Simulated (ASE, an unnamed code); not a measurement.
# Relaxing H15W3C3S4N3 (P-1) (56 atoms)

How does H15W3C3S4N3 (P-1) (56 atoms) relax, and what do bonds, charges and levels look like afterwards?

Program: the unnamed code. Level of theory: Kohn-Sham DFT, PBE+D4, PAW (set soft_2), plane waves. Results are calculated unless marked as measured.

### Step 1. The structure

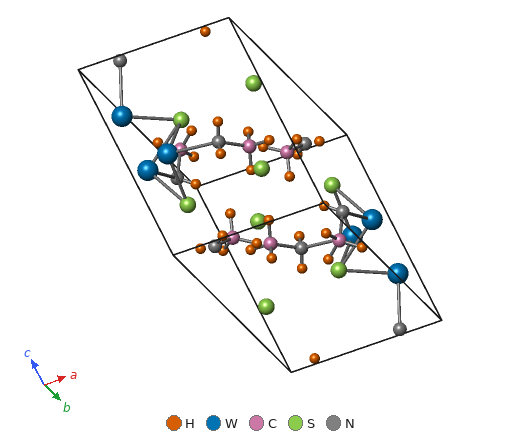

The cell as given, from a free direction (hydrogen orange, tungsten blue, carbon pink, sulfur green, nitrogen grey). Bonds to atoms that aren't drawn are left out. Some periodic images of atoms are drawn too.

The cell holds 56 atoms: 30 H, 6 W, 6 C, 8 S and 6 N. Cell: a = 9.085 Å, b = 9.160 Å, c = 9.566 Å, α = 103.7°, β = 116.6°, γ = 106.3°. It derives from H15W3C3S4N3 (P-1), repeated 1×1×1. H15W3C3S4N3, space group P-1, structure from the Crystallography Open Database, 1 x 1 x 1 conventional cells; positions as listed.

What the set-up can't give: The main run has no spin polarisation, so moments on W can't form in it, and no Hubbard term. Spin–orbit coupling is left out, which matters for the levels of the heavy elements.

### Step 2. Single point at the start

The forces at the start show how far the geometry lies from a minimum of this functional.

input.yaml reads:

```yaml
crystal:
  lattice:
    - [9.0847, 0.0, 0.0]
    - [-2.56559, 8.79358, 0.0]
    - [-4.28655, -3.61609, 7.74969]
  atoms:
    - { symbol: H, position: [0.009, 0.5026, 0.35] }
    - { symbol: H, position: [0.991, 0.4974, 0.65] }
    - { symbol: H, position: [0.846, 0.454, 0.315] }
    - { symbol: H, position: [0.154, 0.546, 0.685] }
    [... 46 atom lines left out ...]
    - { symbol: "N", position: [0.9158, 0.5077, 0.2976] }
    - { symbol: "N", position: [0.0842, 0.4923, 0.7024] }
    - { symbol: "N", position: [0.7514, 0.9588, 0.9957] }
    - { symbol: "N", position: [0.2486, 0.0412, 0.0043] }
    - { symbol: "N", position: [0.4802, 0.805, 0.4117] }
    - { symbol: "N", position: [0.5198, 0.195, 0.5883] }
kpoints:
  mp_grid: { grid: [2, 2, 2] }
hamiltonian:
  xc: pbe
  dispersion: d4
scf:
  occupations: { method: gaussian, width: 0.05 }
output:
  forces: true
  stress: true
  populations: true
  dos:
    method: { smearing: { sigma: 0.15 } }
    de: 0.1
    projected: { site_lists: { C: [C], H: [H], "N": ["N"], S: [S], W: [W] } }
  eigenvalues: true
```

The run is started by

```bash
> dft run input.yaml --threads 4 --pin off --max-ram 8192MiB --backend cpu --events-out ev --progress --plain --runs-dir out
```

It took 33 s on 4 threads of Arm Neoverse V1, shared host; peak memory 2.4 GiB.

Read from the output:

```yaml
free_energy: -73808.1369 eV
free_energy_per_atom: -1318.0024 eV/atom
scf_cycles: 11
pressure: 25.28 GPa
r_m_s_force_component: 7.39 eV/Å
longest_force: 29.39 eV/Å
fermi_energy: 5.347 eV
spacing_of_highest_filled_and_lowest_empty_level: 0.5843 eV
spilling_of_the_projection: 0.01141
```

The r.m.s. force component of 7.4 eV/Å and the pressure of 25 GPa set the starting point.

Length of the force by element:

```csv
element,coordination,atoms,mean length of the force (eV/Å),spread,least,most
C,all,6,4.61,0.0578,4.53,4.67
H,all,30,11.2,8.03,5.15,26.7
N,all,6,22.9,5.62,15.7,29.4
S,all,8,0.311,0.0533,0.223,0.365
W,all,6,0.266,0.078,0.173,0.364
```

### Step 3. Cell and atoms relaxed

The cell is relaxed with the atoms, since the starting lattice needn't suit this functional.

input.yaml, the sections that differ from step 2:

```yaml
output:
  forces: true
relax:
  f_tol: 0.05
  max_steps: 136
  cell: {}
# crystal, kpoints, hamiltonian, scf: as in step 2
```

Wall time 3.5 min (4 threads); peak memory 2.5 GiB.

Relaxation path:

```csv
step,energy less that of the first step (eV),largest force component (eV/Å),pressure (GPa),volume (Å³)
1,0.0000,27.9982,25.28,619.10
2,-25.6724,1.9047,3.80,636.23
3,-26.4894,1.1694,0.78,630.67
4,-26.7283,0.5570,1.18,596.09
5,-26.7571,0.1343,-0.23,618.33
6,-26.7719,0.0816,-0.13,615.87
7,-26.7828,0.1044,0.02,612.31
8,-26.7914,0.0233,0.00,612.78
9,-26.7805,0.0233,-0.08,612.78
10,-26.7863,0.0584,0.01,610.19
11,-26.7873,0.0319,-0.03,610.20
12,-26.7831,0.0317,-0.03,610.20
```

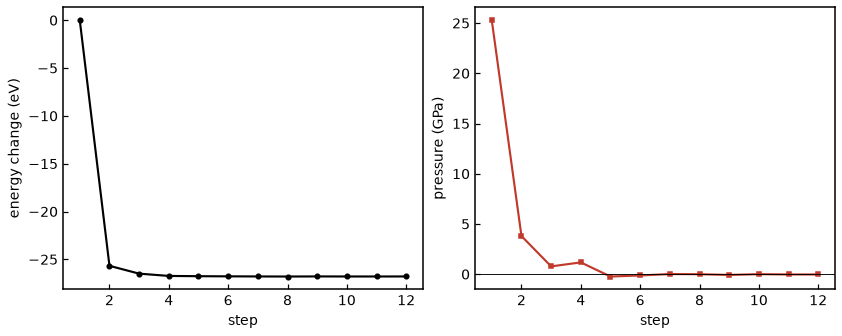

Energy and pressure along the relaxation.

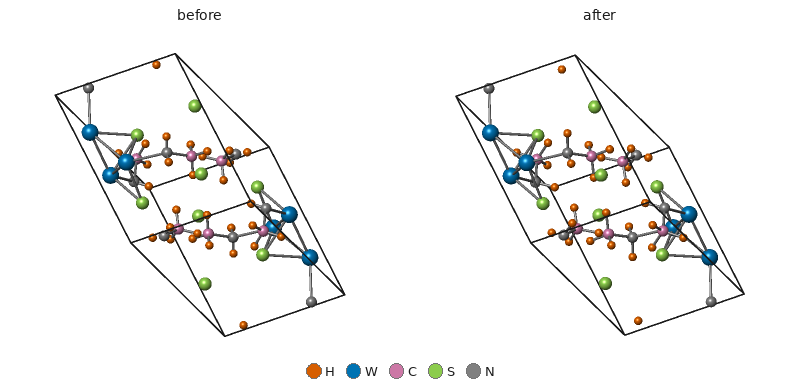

Before and after, at one scale. Bonds to atoms that aren't drawn are left out.

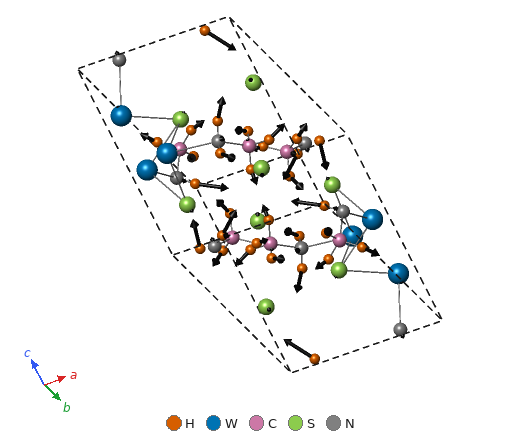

Displacements in the relaxation, exaggerated, measured against the changing cell; the longest in the cell stands for 0.31 Å. Bonds to atoms that aren't drawn are left out. Some periodic images of atoms are drawn too.

```csv
cell as run,before,after,change
a (Å),9.085,9.027,-0.6 %
b (Å),9.160,9.116,-0.5 %
c (Å),9.566,9.500,-0.7 %
α (°),103.73,103.48,-0.2 %
β (°),116.62,116.68,+0.0 %
γ (°),106.26,106.09,-0.2 %
volume (Å³/atom),11.06,10.90,-1.4 %
```

The atoms that moved most (Å, as changes of fractional coordinates times the final cell):

```csv
atom,dx,dy,dz,length
H7,0.136,0.260,-0.087,0.306
H8,-0.136,-0.260,0.087,0.306
H1,0.127,-0.234,0.123,0.294
H2,-0.127,0.234,-0.123,0.294
H4,0.223,0.180,-0.006,0.286
H3,-0.223,-0.180,0.006,0.286
H5,-0.233,0.094,-0.136,0.286
H6,0.233,-0.094,0.136,0.286
```

The relaxation changed the energy by -478 meV/atom, and atoms moved by 0.16 Å r.m.s., 0.31 Å at most.

### Step 4. Distances and neighbours after relaxation

Bonds before and after, by the cutoffs listed below:

```csv
pair,bonds before,bonds after,mean before (Å),mean after (Å),spread before (Å),spread after (Å)
H-C,18,18,0.980,1.095,0.000,0.002
H-N,12,12,0.798,1.028,0.031,0.001
S-W,24,24,2.462,2.473,0.015,0.015
C-N,6,6,1.478,1.479,0.002,0.001
N-W,6,6,2.278,2.293,0.011,0.005
```

Density 4.21 g/cm³, 10.90 Å³ an atom.

Pair distribution functions g(r), in bins of 0.2 Å:

```csv
r (Å),total,H-H,H-S,H-C,H-N,H-W,S-S
1.00,4.18,0.00,0.00,21.00,15.40,0.00,0.00
1.20,0.00,0.00,0.00,0.00,0.00,0.00,0.00
1.40,0.43,0.00,0.00,0.00,0.00,0.00,0.00
1.60,0.35,1.23,0.00,0.00,0.00,0.00,0.00
1.80,0.89,3.08,0.00,0.00,0.00,0.00,0.00
2.00,0.45,0.00,0.00,3.94,0.00,0.00,0.00
2.20,1.01,0.76,0.00,0.00,5.40,0.00,0.00
2.40,1.61,3.31,0.34,0.00,0.00,0.00,0.00
2.60,0.61,0.58,1.17,0.00,0.00,0.00,0.00
2.80,0.77,0.48,1.27,0.34,1.40,2.05,0.00
3.00,0.65,0.93,1.35,0.91,0.60,0.00,0.00
3.20,0.98,1.22,1.95,1.82,0.27,0.00,0.00
3.40,1.21,0.92,1.04,1.41,0.00,1.67,5.05
3.60,1.26,1.00,1.41,0.64,0.82,0.84,3.00
3.80,0.90,1.11,0.97,0.75,0.74,0.38,0.00
4.00,0.69,0.64,1.79,0.67,0.50,0.33,0.00
4.20,0.85,0.82,0.68,1.24,1.20,1.37,0.00
4.40,1.25,0.83,1.48,1.53,2.50,0.56,0.00
4.60,1.03,0.81,1.05,0.51,0.38,1.54,0.00
4.80,1.07,1.17,0.71,1.29,0.93,1.51,0.00
5.00,0.98,0.98,0.32,0.86,0.77,1.62,4.96
5.20,1.01,1.24,0.75,0.61,1.20,1.79,0.84
5.40,1.29,1.15,1.59,1.12,1.67,1.58,0.52
5.60,0.86,0.88,0.64,0.96,0.86,1.63,0.25
5.80,0.97,0.94,0.84,1.12,1.12,0.97,0.89
6.00,1.05,0.87,0.73,0.98,1.57,1.43,2.95
6.20,0.81,0.76,0.69,1.27,0.56,0.77,0.40
6.40,1.14,0.90,1.20,0.79,1.11,1.85,0.37
```

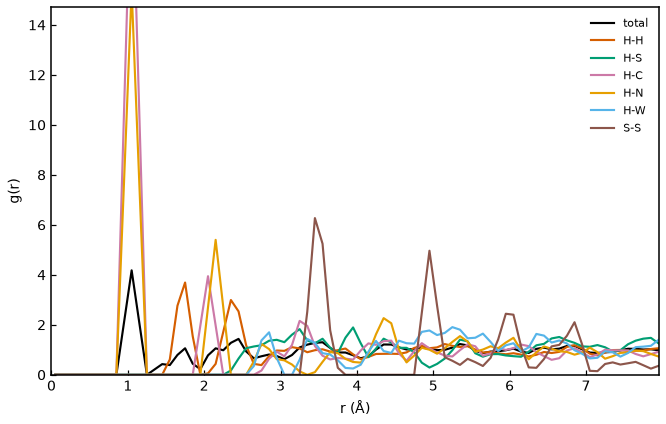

Pair distribution functions, lightly smoothed, with peaks cut at 14.

Bonds by pair of elements; cutoffs follow the first minimum of g(r), held within bounds set by covalent radii, and pairs that aren't listed don't count as bonded (cutoffs were set anew for this text, so counts can differ from the run's own analysis):

```csv
pair A-B,cutoff (Å),bonds,mean length (Å),spread (Å),shortest (Å),B about A,A about B
H-C,1.39,18,1.09,0.002,1.09,0.6,3
H-N,1.32,12,1.03,0.001,1.03,0.4,2
S-W,2.88,24,2.47,0.015,2.45,3,4
C-N,1.88,6,1.48,0.001,1.48,1,1
N-W,2.68,6,2.29,0.005,2.29,1,1
```

How many atoms have how many bonded neighbours:

```csv
element,mean,1,3,4,5
C,4,0,0,6,0
H,1,30,0,0,0
N,4,0,0,6,0
S,3,0,8,0,0
W,5,0,0,0,6
```

Bond angles (no mean is given where the spread exceeds 20°):

```csv
angle,count,mean (°),spread (°)
S-W-S,36,-,-
N-W-S,24,93.2,2.5
W-S-W,24,65.2,0.4
H-C-N,18,110,1
H-C-H,18,109,0.5
```

Rings of the network by King's shortest-path rule, up to 12 atoms, one path for each pair of neighbours; H, halogens, alkali and alkaline-earth atoms are left out, and the last column divides by all other atoms, bonded or not:

```csv
ring size (atoms),rings,per network atom
4,12,0.462
6,10,0.385
```

Counting bonds as in the table, all C atoms have 4, all H atoms have 1, all N atoms have 4 and all S atoms have 3 bonded neighbours. Rings of 4 atoms are the most common (55 % of those counted); sizes run from 4 to 6.

### Step 5. Single point at the relaxed geometry

The electronic structure is read at the final geometry, in a run of its own.

input.yaml reads:

```yaml
crystal:
  lattice:
    - [9.02678, 0.01218, 0.00203]
    - [-2.53745, 8.7553, 0.03795]
    - [-4.26234, -3.57356, 7.70123]
  atoms:
    - { symbol: H, position: [0.02502, 0.48239, 0.36609] }
    - { symbol: H, position: [0.97498, 0.51761, 0.63391] }
    - { symbol: H, position: [0.81609, 0.43388, 0.31588] }
    - { symbol: H, position: [0.18391, 0.56612, 0.68412] }
    [... 46 atom lines left out ...]
    - { symbol: "N", position: [0.91218, 0.50295, 0.29826] }
    - { symbol: "N", position: [0.08782, 0.49705, 0.70174] }
    - { symbol: "N", position: [0.75028, 0.95956, 0.99141] }
    - { symbol: "N", position: [0.24972, 0.04044, 0.00859] }
    - { symbol: "N", position: [0.47517, 0.80621, 0.41168] }
    - { symbol: "N", position: [0.52483, 0.19379, 0.58832] }
kpoints:
  mp_grid: { grid: [2, 2, 2] }
hamiltonian:
  xc: pbe
  dispersion: d4
scf:
  occupations: { method: gaussian, width: 0.05 }
output:
  forces: true
  stress: true
  populations: true
  dos:
    method: { smearing: { sigma: 0.1 } }
    de: 0.1
    projected: { site_lists: { C: [C], H: [H], "N": ["N"], S: [S], W: [W] } }
  eigenvalues: true
  write_density: true
  write_potential: true
  volumetric_format: npy
```

The job ended after 31 s (4 threads; peak memory 2.4 GiB; 2 min of CPU time).

Numbers from this run:

* free energy: -73834.9200 eV
* free energy per atom: -1318.4807 eV/atom
* SCF cycles: 11
* pressure: -0.02626 GPa
* r.m.s. force component: 0.00794 eV/Å
* longest force: 0.03853 eV/Å
* Fermi energy: 5.501 eV
* gap (highest filled to lowest empty level): 0.5204 eV
* spilling of the projection: 0.009329

Löwdin charges by element (they lack the spilled electrons, 0.036 e an atom on average):

```csv
element,coordination,atoms,mean charge (e),spread,least,most
C,all,6,-0.330,0.0044,-0.335,-0.324
H,all,30,0.229,0.0567,0.167,0.308
N,all,6,-0.477,0.002,-0.480,-0.475
S,all,8,-0.411,0.0417,-0.460,-0.349
W,all,6,0.544,0.0026,0.541,0.547
```

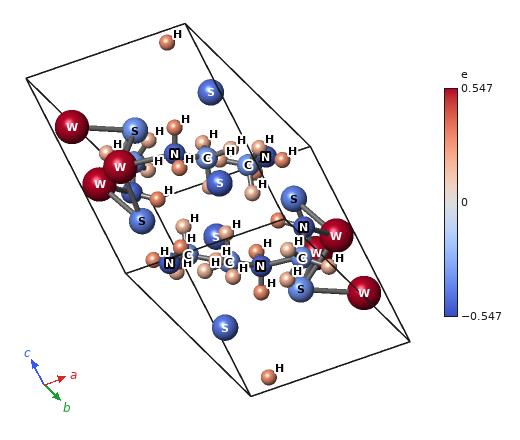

Atoms coloured by Löwdin charge. Bonds to atoms that aren't drawn are left out.

States in the cell by windows of 1 eV, zero at the Fermi level; the larger projections on atomic orbitals stand beside the total:

```csv
from (eV),to (eV),total,W d,S p,H s,N p,C p
-10,-9,1.1,0.0,0.0,0.3,0.5,0.2
-9,-8,11.0,0.1,0.1,3.0,5.9,1.6
-8,-7,12.0,0.3,0.2,2.3,4.5,4.1
-7,-6,12.0,0.4,0.3,2.2,4.1,4.6
-6,-5,16.0,1.5,2.5,4.6,1.3,5.0
-5,-4,19.7,5.4,7.5,1.5,1.4,1.7
-4,-3,14.3,2.8,4.6,1.4,3.7,1.1
-3,-2,17.4,3.0,12.1,0.2,1.0,0.2
-2,-1,6.6,0.7,5.6,0.0,0.1,0.1
-1,0,18.0,13.4,3.6,0.2,0.4,0.1
0,1,4.0,2.5,1.1,0.1,0.0,0.0
1,2,0.0,0.0,0.0,0.0,0.0,0.0
2,3,0.3,0.1,0.0,0.0,0.0,0.0
3,4,30.9,18.4,4.3,2.2,0.6,0.5
4,5,11.5,3.6,1.4,1.9,0.4,0.5
```

Between -26 and -10 eV lie 40 more states.

The stored curve holds about 168 of the 216 electrons; the rest, give or take the few that broadening carries across the Fermi level, lie in deeper levels below its range.

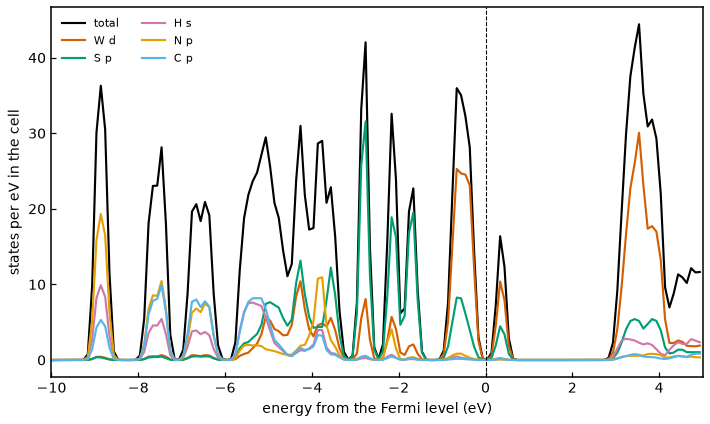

Total and projected density of states, with the broadening of the input.

The levels nearest the highest filled one (over half full), pooled over k-points and spins:

```csv
level less the highest filled one (eV),occupation
-0.0501,2
-0.0338,2
-0.0249,2
-0.0137,2
-0.0045,2
0,2
0.520,0
0.561,0
0.571,0
0.575,0
0.583,0
0.587,0
```

Mean Löwdin charges: C -0.33, H +0.23, N -0.48, S -0.41, W +0.54 e (they miss 0.93 % of the electrons, so they add up to more than the cell's charge). The largest share in the top eV of filled states is W d (75 % of the projected weight), and in the lowest eV of empty states W d (66 % of the projected weight).

1 further run on a deliberately doubtful input is not shown.

### Step 6. Results

```json
{
 "energy change in the relaxation": "-478.3 meV/atom",
 "r.m.s. displacement": "0.158 Å",
 "largest displacement": "0.306 Å",
 "free energy per atom": "-1318.4807 eV/atom",
 "density": "4.207 g/cm³",
 "pressure": "-0.02626 GPa",
 "r.m.s. force component": "0.00794 eV/Å",
 "gap (highest filled to lowest empty level)": "0.5204 eV",
 "wall time of the 4 DFT runs, those left out included": "10 min"
}
```

Relaxation lowers the energy by 478 meV/atom and moves atoms by 0.16 Å r.m.s.; the r.m.s. force component goes from 7.4 to 0.0079 eV/Å, the pressure goes from 25 to -0.026 GPa, and the gap from 0.584 to 0.520 eV. Displacements are taken in the final cell, so they leave out its strain. By the final cutoffs no bond was broken or made. The cell shrank by 1.4 % in volume. From the first step to the last the energy fell by 26.783 eV, and the largest move was 0.31 Å (H7, with 1 other atom within 2 % of it). The H-N bonds change most in mean length: from 0.798 Å (spread 0.031) to 1.028 Å (spread 0.001). Counting bonds as in the table, all C atoms have 4, all H atoms have 1, all N atoms have 4 and all S atoms have 3 bonded neighbours. Between filled and empty levels lie 0.520 eV on the run's k-points; the mesh holds the band edges only if they fold onto it, so the gap at this level can be narrower or closed.

Caveats: Forces of over 1 eV/Å at the start, largest on N, show that the listed positions lie far from a minimum at this level.

[Logs are printed without paths, hosts, clocks, repeated set-up lines and the standing remarks that a program may print on its own settings, such as how far it seeks lower states.]

[Hosts, paths, dates, database ids (printed as entryN), source tags and the programs' standing remarks are cut or masked in the printed files.]
